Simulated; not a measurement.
# RbLuS2: photoexcited carriers and the lattice

What does a dense electron–hole plasma do to the lattice of RbLuS2?

Method: DFT PBEsol, scalar-relativistic, plane waves, PAW.

## (1) Set-up

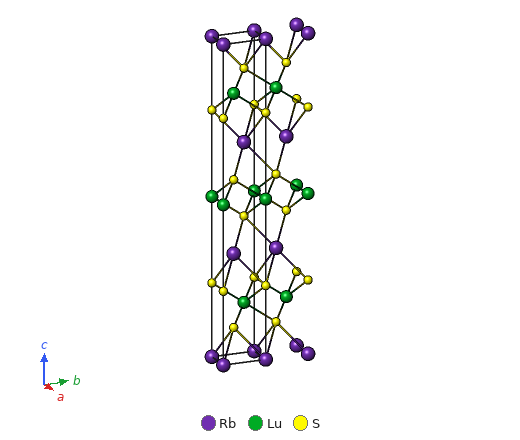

The cell as given, slightly off an axis (rubidium purple, lutetium green, sulfur yellow). 1×2×1 cells are drawn. This picture shows the conventional cell, with its axes. Bonds to atoms that aren't drawn are left out. Some periodic images of atoms are drawn too.

## (2) The cell as tabulated

The cell keeps its given size, so that the results do not carry the functional's error in volume. The ions relax in it.

Contents of input.yaml:

```yaml
crystal:
  lattice:
    - [1.9955, 1.152102, 7.612667]
    - [-1.9955, 1.152102, 7.612667]
    - [0.0, -2.304205, 7.612667]
  atoms:
    - { symbol: Rb, position: [1.0, 0.0, 0.0] }
    - { symbol: Lu, position: [0.5, 0.5, 0.5] }
    - { symbol: S, position: [0.2303, 0.2303, 0.2303] }
    - { symbol: S, position: [0.7697, 0.7697, 0.7697] }
kpoints:
  mp_grid: { grid: [9, 9, 9] }
hamiltonian:
  xc: pbesol
scf:
  occupations: { method: gaussian, width: 0.02 }
output:
  forces: true
  stress: true
  eigenvalues: true
  populations: true
  write_density: true
  write_potential: true
  elf: true
  volumetric_format: npy
relax:
  adjacent_minimum: "off"
  f_tol: 0.001
  max_steps: 60
```

Run with:

```
> dft run input.yaml --threads 4 --pin off --max-ram 8192MiB --backend cpu --events-out ev --progress --plain --runs-dir out
```

Numbers of over 12 decimals in the logs are rounded to 6 here.

What it wrote:

```text
Warning: output.stress: scf.convergence.dr2_threshold = 1e-9 eV (the default of a walk held to its f_tol) is looser than the 4e-10 eV advised for a printed stress (1e-10 eV for each atom of the cell: 4). What an SCF threshold leaves in a stress goes as its square root, and in the free energy as the threshold itself, and one threshold admits the most on a small cell: [figures from the program's tests cut] Every solve  [...]
basis.fft_grid_basis auto: the FFT boxes are laid along the combinations [[1, -1, 0], [0, 1, 0], [0, -1, 1]] of the cell's own vectors, 3.991, 7.954 and 3.991 Å long. The dense box has 27×54×27 points. Along the cell's own vectors, as sized, it would have 54×54×54, 4.00 times as many. Of the 12 symmetry operations that the crystal satisfies within crystal.symmetry.tolerance (time reversal apart; of a slab, those that [...]
Lu: projections on atomic orbitals take those of the free atom [Kr 4d10] 4f14 5s2 5p6 5d1 6s2, of charge +0.00 (hamiltonian.pseudopotentials.projection_atoms); the dataset's partial waves leave at most 5.1e-5 of an orbital's norm unspanned inside its sphere
Engine: dft, aarch64-unknown-linux-gnu
Pseudopotentials: kind: paw
Pseudopotential: Rb, paw, valence charge 9, recommended cutoff 420 eV (normal), Rb.paw
Pseudopotential: Lu, paw, valence charge 25, recommended cutoff 420 eV (normal), Lu.paw
Pseudopotential: S, paw, valence charge 6, recommended cutoff 420 eV (normal), S.paw
Functional definition: PBEsol
  exchange = pbesol_x
  correlation = pbesol_c
Crystal: 4 atoms, lattice volume = 105.010 Å³
Basis set: ecut = 420 eV, 2065 PW (Γ), FFT grids on a1−a2, a2, −a2+a3, exchange–correlation on 54×108×54 points (8 copies of the dense FFT grid, shifted against one another)
Bands: 28, of which v1, the nominal top of the filled ones, is band 23 counted from 1 (22 counted from 0)
Symmetry: 12 space group operations
Space group: R-3m (ITA 166), of the structure as read, at distance tolerance 4.7e-5 Å
k-points: 85 of 729
Non-local potential: Rb, projectors of the file, l = 0: 3, l = 1: 2, l = 2: 2
Non-local potential: Lu, projectors of the file, l = 0: 3, l = 1: 2, l = 2: 2, l = 3: 3
Non-local potential: S, projectors of the file, l = 0: 2, l = 1: 2, l = 2: 2
PAW form: soft (Blöchl's): semilocal exchange-correlation on the pseudo side does not see the compensation charge
PAW frozen core: Rb, regenerated for the run's functional, and the local potential with it (the file was generated under x = pbe(κ = 0.804, μ = 0.219515), c = pbe(β = 0.066725))
PAW frozen core: Lu, regenerated for the run's functional, and the local potential with it (the file was generated under x = pbe(κ = 0.804, μ = 0.219515), c = pbe(β = 0.066725))
PAW frozen core: S, regenerated for the run's functional, and the local potential with it (the file was generated under x = pbe(κ = 0.804, μ = 0.219515), c = pbe(β = 0.066725))
PAW one-centre angular grid: Rb, 110 points (default); XC on 64 Gauss nodes
PAW one-centre angular grid: Lu, 590 points (default); XC on 64 Gauss nodes
PAW one-centre angular grid: S, 110 points (default); XC on 64 Gauss nodes
Initial density: superposition of atomic densities (neutral atoms: chi_scale 0, normalization atom), corrected by the library's trained network
Initial wavefunctions: pseudopotential atomic-orbital guess
Functional: x = pbesol(κ = 0.804, μ = 0.123457), c = pbesol(β = 0.046)
SCF iter   1: F=—  HF=-19605.674032 eV  |F-HF|=—  |Δ(HF+E_count)|=         —  Δρ=4.46e-3  dr2=3.92e-2  ethr=1.77e-3  ⟨swp⟩=8.0  Hψ=12347  notcnv=0
preconditioner: auto → Resta (q_TF=auto, 2.378 Å⁻¹)  ε∞=6.2  [insulator: Δε(μ)=2.105 eV  Ē_g=9.513 eV  σ=0.020 eV  W_gap=1.00  n_scr=28 (ndim 8)  ℏωp=21.7 eV  f_vac=0.052  D(μ)=0.00/eV (n_scr^D=0)  ε∞_Penn≈6.2]
SCF iter   2: F=—  HF=-19605.663406 eV  |F-HF|=—  |Δ(HF+E_count)|=   1.06e-2  Δρ=1.88e-3  dr2=5.66e-3  ethr=8.52e-5  ⟨swp⟩=3.9  Hψ=5574  notcnv=0  defer=85
SCF iter   3: F=—  HF=-19605.662186 eV  |F-HF|=—  |Δ(HF+E_count)|=   1.22e-3  Δρ=1.25e-3  dr2=1.59e-3  ethr=1.23e-5  ⟨swp⟩=3.1  Hψ=5733  notcnv=0  defer=85
SCF iter   4: F=—  HF=-19605.660977 eV  |F-HF|=—  |Δ(HF+E_count)|=   1.21e-3  Δρ=4.84e-4  dr2=2.34e-4  ethr=3.46e-6  ⟨swp⟩=2.9  Hψ=5161  notcnv=0  defer=85
SCF iter   5: F=—  HF=-19605.661012 eV  |F-HF|=—  |Δ(HF+E_count)|=   3.54e-5  Δρ=1.12e-4  dr2=2.47e-5  ethr=5.08e-7  ⟨swp⟩=2.2  Hψ=4914  notcnv=0  defer=85
SCF iter   6: F=—  HF=-19605.661022 eV  |F-HF|=—  |Δ(HF+E_count)|=   9.90e-6  Δρ=4.20e-5  dr2=2.61e-6  ethr=5.37e-8  ⟨swp⟩=2.1  Hψ=4224  notcnv=0  defer=85
SCF iter   7: F=—  HF=-19605.661025 eV  |F-HF|=—  |Δ(HF+E_count)|=   3.12e-6  Δρ=8.17e-6  dr2=1.50e-7  ethr=5.67e-9  ⟨swp⟩=2.1  Hψ=4256  notcnv=0  defer=85
SCF iter   8: F=-19605.661025 eV  HF=-19605.661025 eV  |F-HF|=1.29e-8  |Δ(HF+E_count)|=   4.51e-8  Δρ=2.76e-6  dr2=1.09e-8  ethr=2.17e-10  ⟨swp⟩=18.7  Hψ=29230  notcnv=0
SCF 1 converged in 8 iterations: F = -19605.661025 eV  dr2 = 1.09e-8
  greatest PAW one-centre occupation: 0.998 electrons in one spin orbital (limit 2), on the Lu atom at site 1 (counted from 0), in its partial waves of l = 0
relax step   1: F+E_penalty+E_count = -19605.66102517 eV  Δ(F+E_penalty+E_count) = +0.000e0 eV  max|allowed force component| = 1.990e-1 eV/Å  Δτ_max = 0.0000 Å  (8 SCF iters, dr2 threshold 1.00e-7 eV, accepted)
Initial density: handed on by an earlier stage of this run
Initial wavefunctions: those handed on with the density
iter 1 solved again at ethr=4.83e-6 eV; its pass at ethr=3.10e-3 eV (dr2=2.22e-3 eV) is discarded
SCF iter   1: F=—  HF=-19605.661107 eV  |F-HF|=—  |Δ(HF+E_count)|=         —  Δρ=1.19e-3  dr2=2.27e-3  ethr=4.83e-6  ⟨swp⟩=3.1  Hψ=9582  notcnv=0  defer=85
preconditioner: auto → Resta (q_TF=auto, 2.378 Å⁻¹)  ε∞=6.2  [insulator: Δε(μ)=2.242 eV  Ē_g=9.520 eV  σ=0.020 eV  W_gap=1.00  n_scr=28 (ndim 8)  ℏωp=21.7 eV  f_vac=0.050  D(μ)=0.00/eV (n_scr^D=0)  ε∞_Penn≈6.2]
SCF iter   2: F=—  HF=-19605.660763 eV  |F-HF|=—  |Δ(HF+E_count)|=   3.44e-4  Δρ=6.84e-4  dr2=8.33e-4  ethr=4.83e-6  ⟨swp⟩=1.4  Hψ=2344  notcnv=0  defer=85
SCF iter   3: F=—  HF=-19605.660635 eV  |F-HF|=—  |Δ(HF+E_count)|=   1.28e-4  Δρ=2.43e-4  dr2=4.42e-5  ethr=1.81e-6  ⟨swp⟩=2.4  Hψ=3991  notcnv=0  defer=85
SCF iter   4: F=—  HF=-19605.660557 eV  |F-HF|=—  |Δ(HF+E_count)|=   7.82e-5  Δρ=9.09e-5  dr2=9.34e-6  ethr=9.60e-8  ⟨swp⟩=3.0  Hψ=4980  notcnv=0  defer=85
SCF iter   5: F=-19605.660556 eV  HF=-19605.660557 eV  |F-HF|=9.40e-7  |Δ(HF+E_count)|=   6.85e-7  Δρ=2.60e-5  dr2=9.61e-7  ethr=5.38e-9  ⟨swp⟩=21.5  Hψ=30332  notcnv=0
SCF 2 converged in 5 iterations: F = -19605.660556 eV  dr2 = 9.61e-7
relax step   2: F+E_penalty+E_count = -19605.66055644 eV  Δ(F+E_penalty+E_count) = +4.687e-4 eV  max|allowed force component| = 2.096e-1 eV/Å  Δτ_max = 0.0481 Å  (5 SCF iters, dr2 threshold 2.48e-6 eV, rejected (line search))
SCF iter   1: F=—  HF=-19605.665838 eV  |F-HF|=—  |Δ(HF+E_count)|=         —  Δρ=6.23e-4  dr2=5.90e-4  ethr=1.31e-5  ⟨swp⟩=4.2  Hψ=6707  notcnv=0  defer=85
preconditioner: auto → Resta (q_TF=auto, 2.378 Å⁻¹)  ε∞=6.2  [insulator: Δε(μ)=2.230 eV  Ē_g=9.529 eV  σ=0.020 eV  W_gap=1.00  n_scr=28 (ndim 8)  ℏωp=21.7 eV  f_vac=0.049  D(μ)=0.00/eV (n_scr^D=0)  ε∞_Penn≈6.2]
SCF iter   2: F=—  HF=-19605.665732 eV  |F-HF|=—  |Δ(HF+E_count)|=   1.07e-4  Δρ=3.50e-4  dr2=2.15e-4  ethr=1.28e-6  ⟨swp⟩=1.7  Hψ=3279  notcnv=0  defer=85
SCF iter   3: F=—  HF=-19605.665710 eV  |F-HF|=—  |Δ(HF+E_count)|=   2.16e-5  Δρ=1.54e-4  dr2=1.69e-5  ethr=4.67e-7  ⟨swp⟩=2.0  Hψ=4044  notcnv=0  defer=85
SCF iter   4: F=—  HF=-19605.665681 eV  |F-HF|=—  |Δ(HF+E_count)|=   2.93e-5  Δρ=4.26e-5  dr2=2.15e-6  ethr=3.68e-8  ⟨swp⟩=3.0  Hψ=4814  notcnv=0  defer=85
SCF iter   5: F=—  HF=-19605.665707 eV  |F-HF|=—  |Δ(HF+E_count)|=   2.59e-5  Δρ=1.32e-5  dr2=1.93e-7  ethr=4.66e-9  ⟨swp⟩=2.0  Hψ=3873  notcnv=0  defer=85
SCF iter   6: F=-19605.665707 eV  HF=-19605.665707 eV  |F-HF|=4.17e-9  |Δ(HF+E_count)|=   4.20e-8  Δρ=3.28e-6  dr2=1.39e-8  ethr=2.17e-10  ⟨swp⟩=19.2  Hψ=27637  notcnv=0
SCF 3 converged in 6 iterations: F = -19605.665707 eV  dr2 = 1.39e-8
relax step   3: F+E_penalty+E_count = -19605.66570673 eV  Δ(F+E_penalty+E_count) = -4.682e-3 eV  max|allowed force component| = 1.407e-3 eV/Å  Δτ_max = 0.0233 Å  (6 SCF iters, dr2 threshold 1.00e-7 eV, accepted)
[...]
relax step   4: F+E_penalty+E_count = -19605.66570674 eV  Δ(F+E_penalty+E_count) = -6.432e-9 eV  max|allowed force component| = 1.423e-3 eV/Å  Δτ_max = 0.0000 Å  (4 SCF iters, accepted)
SCF iter   1: F=—  HF=-19605.665681 eV  |F-HF|=—  |Δ(HF+E_count)|=         —  Δρ=4.37e-6  dr2=2.65e-8  ethr=5.93e-10  ⟨swp⟩=2.9  Hψ=5679  notcnv=0
SCF iter   2: F=—  HF=-19605.665707 eV  |F-HF|=—  |Δ(HF+E_count)|=   2.58e-5  Δρ=2.43e-6  dr2=9.24e-9  ethr=5.77e-11  ⟨swp⟩=2.0  Hψ=4465  notcnv=0
SCF iter   3: F=—  HF=-19605.665707 eV  |F-HF|=—  |Δ(HF+E_count)|=   1.44e-9  Δρ=5.38e-7  dr2=2.31e-10  ethr=2.17e-12  ⟨swp⟩=11.0  Hψ=20780  notcnv=0
SCF iter   4: F=-19605.665707 eV  HF=-19605.665707 eV  |F-HF|=5.09e-11  |Δ(HF+E_count)|=  2.91e-10  Δρ=2.97e-7  dr2=8.62e-11  ethr=1.00e-12  ⟨swp⟩=9.0  Hψ=16402  notcnv=0
SCF 5 converged in 4 iterations: F = -19605.665707 eV  dr2 = 8.62e-11
relax step   5: F+E_penalty+E_count = -19605.66570698 eV  Δ(F+E_penalty+E_count) = -2.398e-7 eV  max|allowed force component| = 2.688e-6 eV/Å  Δτ_max = 0.0002 Å  (4 SCF iters, accepted)
SCF converged after 4 iterations
Free energy (F): -19605.665707 eV
Harris-Foulkes:  -19605.665707 eV  (|F-HF|=5.09e-11)
Internal energy: -19605.665707 eV  (E = F + TS)
E sigma→0 (E₀):  -19605.665707 eV
Fermi energy:    8.117467 eV
--- Per-component energies (eV) ---
  E_band       = -170.373366
  E_kinetic    = 825.900541
  E_local      = -9858.363980  (includes V_loc(G=0)·N_el)
  E_nonlocal   = 813.248831
  E_hartree    = 4158.568734
  E_xc         = -539.914963
  E_vxc        = -571.064386  (∫ρ·V_xc dr)
  E_paw        = -10992.402972  (= ΣΔE_a)
  E_vpaw       = 302.767793  (= ΣTr[D̂ρ^β])
  E_aug_tail   = 0.000031  (compensation charges beyond the density's cutoff)
  E_ewald      = -4014.141666
  E_core_change = 1.439737  (= ΣΔE_core)
  E_smearing   = -0.000000  (= −TS)
  E_closure    = -0.000000  (closes the sum)
  Σ components = -19605.665707   (vs F -19605.665707, Δ=0.00e0)
--- Forces (eV/Å), atoms counted from 1 ---
  atom   1  Rb     0.00000000     0.00000000    -0.00000000
  atom   2  Lu     0.00000000     0.00000000     0.00000000
  atom   3  S      0.00000000    -0.00000000     0.00000269
  atom   4  S     -0.00000000     0.00000000    -0.00000269
  max |Σ_I F_I| component: 2.31e-18 eV/Å
--- Stress (GPa, compression-positive) ---
       -1.848848       0.000000       0.000000
        0.000000      -1.848848      -0.000000
        0.000000      -0.000000      -1.453478
  P = ⅓ Tr σ = -1.7171 GPa (-17.171 kbar)
--- Band table (eV; the first three rows and the last of 85) ---
  k-point 0: bands = [... 19 lower, 5.2423, 6.7455, 7.0036, 7.0036, 10.0419, 10.5916, 10.6515, 10.6515, ... 1 higher]
  k-point 1: bands = [... 19 lower, 5.2893, 6.4124, 6.7610, 6.8375, 10.3591, 10.4693, 10.9281, 11.1080, ... 1 higher]
  k-point 2: bands = [... 19 lower, 5.3989, 5.4793, 6.4968, 6.6687, 10.1256, 10.9958, 11.5268, 11.7983, ... 1 higher]
  k-point 84: bands = [... 19 lower, 5.3175, 6.2814, 6.4794, 6.7776, 10.3153, 10.9632, 10.9858, 11.3797, ... 1 higher]
--- Relaxed structure (5 steps of the walk, 4 accepted, 0 SCFs on fresh bases) ---
  F+E_penalty+E_count = -19605.66570698 eV   max|allowed force component| = 2.688e-6 eV/Å
  atoms:
    - { symbol: Rb, position: [1.0, -5.551115123125783e-17, 0.0] }
    - { symbol: Lu, position: [0.5, 0.5, 0.5] }
    - { symbol: S, position: [0.229271, 0.229271, 0.229271] }
    - { symbol: S, position: [0.770729, 0.770729, 0.770729] }
--- Löwdin populations: 4 sites ---
  site symbol       q [e]
     0     Rb      8.2466
     1     Lu     24.4170
     2      S      6.5935
     3      S      6.5935
  spilling = 0.003247 (of n_electrons = 46.000000)
```

Elapsed: 23 s, on 4 threads of Arm Neoverse V2, shared host; peak memory 0.54 GiB; 89 s of CPU time.

The steps of the relaxation:

| step | energy less that of the first step (eV) | largest force component (eV/Å) |
| --- | --- | --- |
| 1 | 0.0000 | 0.1990 |
| 2 | 0.0005 | 0.2096 |
| 3 | -0.0047 | 0.0014 |
| 4 | -0.0047 | 0.0014 |
| 5 | -0.0047 | 0.0000 |

Relaxation step 2 was tried and not accepted.

Forces are held to the 12 operations that the run works with; a distortion that breaks them can't arise in this run.

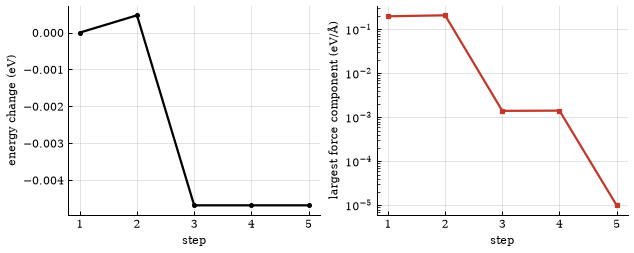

Energy and largest force along the relaxation.

The atoms that moved most (Å):

| atom | dx | dy | dz | length |
| --- | --- | --- | --- | --- |
| S3 | 0.000 | 0.000 | -0.023 | 0.023 |
| S4 | 0.000 | 0.000 | 0.023 | 0.023 |

Final coordinates:

```cif
data_structure
_symmetry_space_group_name_H-M 'P 1'
_symmetry_Int_Tables_number 1
_cell_length_a 7.9537
_cell_length_b 7.9537
_cell_length_c 7.9537
_cell_angle_alpha 29.060
_cell_angle_beta 29.060
_cell_angle_gamma 29.060
_cell_volume 105.01
loop_
_atom_site_label
_atom_site_type_symbol
_atom_site_fract_x
_atom_site_fract_y
_atom_site_fract_z
_atom_site_occupancy
Rb1 Rb 0.00000 0.00000 0.00000 1
Lu2 Lu 0.50000 0.50000 0.50000 1
S3 S 0.22927 0.22927 0.22927 1
S4 S 0.77073 0.77073 0.77073 1
```

Numbers from this step:

```yaml
free_energy: -19605.6657 eV
pressure: -1.717 GPa
energy_per_atom: -4901.4164 eV
volume_per_atom: 26.25 Å³
vbm_k: 0, 0, 0
cbm_k: 0.1111, -0.4444, -0.4444
gap_on_the_ground_state_mesh: 2.228 eV
direct_gap_on_the_ground_state_mesh: 2.960 eV
```

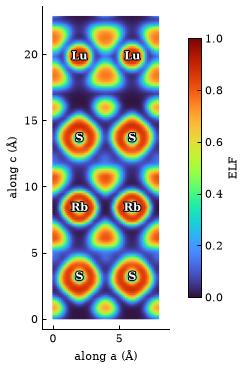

ELF in the ac plane of the conventional cell at fractional y = 0.000, with atoms of Rb and Lu and S within 0.2 Å of it. It is the smooth field of the valence electrons, not physical close to the nuclei. The map starts off the cell's origin, so that atoms lie inside it.

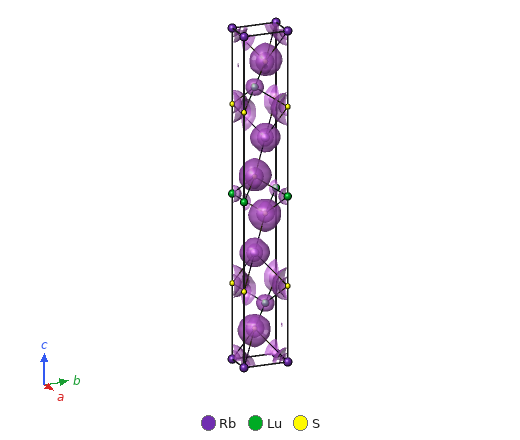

Surface of ELF = 0.8. Bonds to atoms that aren't drawn are left out.

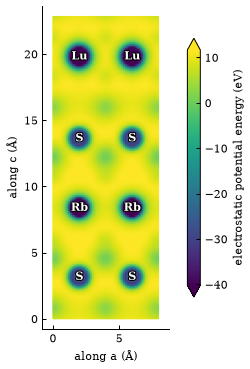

Electrostatic potential energy in the ac plane of the conventional cell at fractional y = 0.000, with atoms of Rb and Lu and S within 0.2 Å of it. With pseudopotentials it is smooth inside the atoms' cores, unlike the true potential. The map starts off the cell's origin, so that atoms lie inside it.

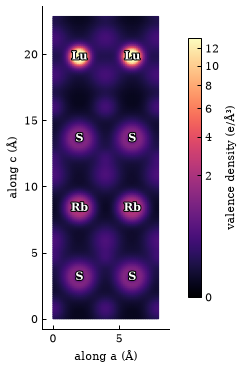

Valence density in the ac plane of the conventional cell at fractional y = 0.000, with atoms of Rb and Lu and S within 0.2 Å of it. It is the smooth field of the valence electrons, not physical close to the nuclei. The map starts off the cell's origin, so that atoms lie inside it. The colour scale is stretched toward low values.

## (3) Ground state, excited electrons 0 e/cell

A single point: the atoms stay put, and the electrons are solved self-consistently.

Contents of input.yaml:

```yaml
crystal:
  lattice:
    - [1.9954998884, 1.1521022311, 7.6126670252]
    - [-1.9954998884, 1.1521022311, 7.6126670252]
    - [0.0, -2.3042049622, 7.6126669496]
  atoms:
    - { symbol: Rb, position: [1.0, 0.0, 0.0] }
    - { symbol: Lu, position: [0.5, 0.5, 0.5] }
    - { symbol: S, position: [0.2292711964, 0.2292711964, 0.2292711964] }
    - { symbol: S, position: [0.7707288036, 0.7707288036, 0.7707288036] }
kpoints:
  mp_grid: { grid: [12, 12, 12] }
hamiltonian:
  xc: pbesol
scf:
  occupations: { method: fermi_dirac, width: 0.1 }
  n_extra_bands: 10
output:
  forces: true
  stress: true
  eigenvalues: true
  populations: true
```

What it wrote:

```text
[...]
Crystal: 4 atoms, lattice volume = 105.010 Å³
Basis set: ecut = 420 eV, 2065 PW (Γ), FFT grids on a1−a3, a2−a3, a3, exchange–correlation on 54×54×108 points (8 copies of the dense FFT grid, shifted against one another)
Bands: 33, of which v1, the nominal top of the filled ones, is band 23 counted from 1 (22 counted from 0)
Symmetry: 12 space group operations
[...]
k-points: 189 of 1728
[...]
SCF iter   1: F=—  HF=-19605.678879 eV  |F-HF|=—  |Δ(HF+E_count)|=         —  Δρ=4.44e-3  dr2=3.88e-2  ethr=1.77e-3  ⟨swp⟩=8.1  Hψ=33149  notcnv=0  defer=70
[...]
SCF iter   8: F=-19605.665758 eV  HF=-19605.665758 eV  |F-HF|=8.29e-9  |Δ(HF+E_count)|=   5.34e-8  Δρ=2.85e-6  dr2=1.10e-8  ethr=2.17e-10  ⟨swp⟩=13.2  Hψ=42931  notcnv=0
SCF 1 converged in 8 iterations: F = -19605.665758 eV  dr2 = 1.10e-8
[...]
SCF converged after 8 iterations
Free energy (F): -19605.665758 eV
[...]
Internal energy: -19605.665756 eV  (E = F + TS)
E sigma→0 (E₀):  -19605.665757 eV
Entropy (-TS):   -0.000002 eV (-0.001 meV/atom)
Fermi energy:    8.133519 eV
[...]
--- Forces (eV/Å), atoms counted from 1 ---
  atom   1  Rb    -0.00000000    -0.00000000     0.00000000
  atom   2  Lu     0.00000000     0.00000000     0.00000000
  atom   3  S      0.00000000    -0.00000000     0.00003277
  atom   4  S     -0.00000000     0.00000000    -0.00003277
  max |Σ_I F_I| component: 1.73e-18 eV/Å
--- Stress (GPa, compression-positive) ---
       -1.849574       0.000000      -0.000000
        0.000000      -1.849574      -0.000000
       -0.000000      -0.000000      -1.453255
  P = ⅓ Tr σ = -1.7175 GPa (-17.175 kbar)
--- Band table (eV; the first three rows and the last of 189) ---
  k-point 0: bands = [... 19 lower, 5.2422, 6.7454, 7.0035, 7.0035, 10.0419, 10.5916, 10.6516, 10.6516, ... 6 higher]
  k-point 1: bands = [... 19 lower, 5.2694, 6.6380, 6.7609, 6.9057, 10.2382, 10.5342, 10.8133, 10.9091, ... 6 higher]
  k-point 2: bands = [... 19 lower, 5.3404, 5.9195, 6.6728, 6.7402, 10.2985, 10.6655, 11.2129, 11.5236, ... 6 higher]
  k-point 188: bands = [... 19 lower, 5.2804, 5.9131, 6.9119, 6.9119, 10.6514, 10.7181, 10.7181, 10.9234, ... 6 higher]
--- Löwdin populations: 4 sites ---
  site symbol       q [e]
     0     Rb      8.2466
     1     Lu     24.4171
     2      S      6.5935
     3      S      6.5935
  spilling = 0.003247 (of n_electrons = 46.000000)
```

The job ended after 12 s (4 threads; peak memory 0.73 GiB; 45 s of CPU time).

Reading the cycles: dr2 is the Hartree energy of the density residual (eV), the measure of convergence; HF is the Harris–Foulkes estimate of the energy, which meets the free energy F at convergence.

Numbers from this step:

```yaml
free_energy: -19605.6658 eV
cbm_k: 0, -0.5, -0.5
gap_on_the_ground_state_mesh: 2.198 eV
```

At this level the gap is 2.20 eV on the k-mesh of the self-consistent run, which can miss the band edges.

[end of part 1 of 2]

[Launcher and loader lines and one remark on files are left out of these logs.]

[Logs are printed without paths, hosts, clocks, repeated set-up lines and the standing remarks that a program may print on its own settings, such as how far it seeks lower states.]

[Hosts, paths, dates, database ids (printed as entryN), source tags and the programs' standing remarks are cut or masked in the printed files.]
